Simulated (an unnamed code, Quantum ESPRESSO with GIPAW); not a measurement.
# Which form of KRb2InF6? 19F NMR of its polymorphs

All values are calculated: GIPAW with PBEsol, plane-wave PAW files from pslibrary 1.0.0 recipes, without spin-orbit coupling (Quantum ESPRESSO with GIPAW, a patched development version). Reference lines, from the same functional and files: 19F: δ = (90.6 − σ) / 1.258, zero at CFCl3, fitted to 14 measured values, from BaF2, BaLiF3, CdF2, InF3, K3YF6, KF, LiF, MgF2 and NaF and others, with a scatter of 7.1 ppm r.m.s. (CaF2, LaF3 and ScF3 fall off this line, as semilocal functionals put their cations' empty d or f shells too low, and are left out), on σ without the shape term. Kinds of site that fitted badly were split off after the misses were seen, so the scatter is that of the points kept. Spans are on the shift scale, from tensors without the shape term.

The cells are database entries; some may be high-pressure or high-temperature forms.

2 structures of KRb2InF6 from crystal databases, some of which may be hypothetical or stable only far from ambient conditions:

| form | space group | atoms in the primitive cell | its edges (Å) | geometry | F sites |
| --- | --- | --- | --- | --- | --- |
| A | Fm-3m | 10 | 6.43, 6.43, 6.43 | atoms relaxed | bound to InKRb4 (6 atoms) |
| B | I4/m | 10 | 6.43, 6.43, 6.43 | atoms relaxed | bound to InKRb4 (4 atoms); bound to InKRb4 (2 atoms) |

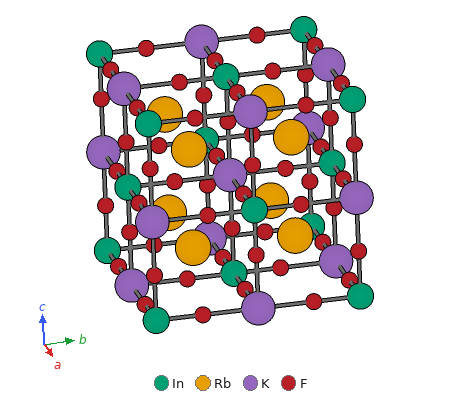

Form A (indium teal, rubidium orange, potassium purple, fluorine red). Some periodic images of atoms are drawn too.

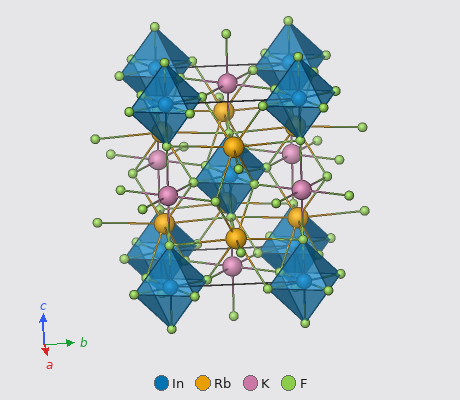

Form B (indium blue, rubidium orange, potassium pink, fluorine green). Some periodic images of atoms are drawn too.

One of them gives these 19F lines:

| δ_iso (ppm) | relative area | span (ppm) |
| --- | --- | --- |
| -167.0 | 1 | 78.8 |

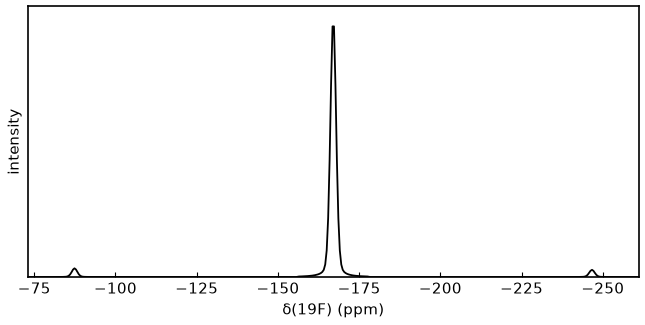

Simulated spectrum: 19F MAS at 30 kHz, 9.4 T (376.7 MHz), lines broadened by 2 ppm; rigid lattice, with dipolar and J couplings left out. Lines over 1.5 % of the strongest (ppm: area): -87.4: 0.03, -167.0: 1.00, -246.7: 0.03.

**Question.** Which form is it?

Form A (Fm-3m). The calculated lines of all forms:

| form | δ_iso (ppm) | relative area | span (ppm) |
| --- | --- | --- | --- |
| A | -167.0 | 1 | 78.8 |
| B | -157.6 | 2 | 61.8 |
| B | -166.6 | 1 | 80.9 |

What tells it apart: from B, the number of sites (1 against 2).

Wall times in the study that this comes from, which may hold more runs than are used here (PBEsol, KRb2InF6, 10 atoms, k-mesh 4×4×4), on shared hosts:

| program | run | cutoff | hardware | runs | wall time |
| --- | --- | --- | --- | --- | --- |
| unnamed code | SCF and fields at the nuclei | 420 eV | 4 threads of Arm Neoverse V2 | 2 | 1.4 s each |

Each time is that of one step. Some steps read the files of earlier runs, which need not all be listed here.

[Hosts, paths, dates, database ids (printed as entryN), source tags and the programs' standing remarks are cut or masked in the printed files.]

[This study's Quantum ESPRESSO runs used a patched development version (8.0dev).]
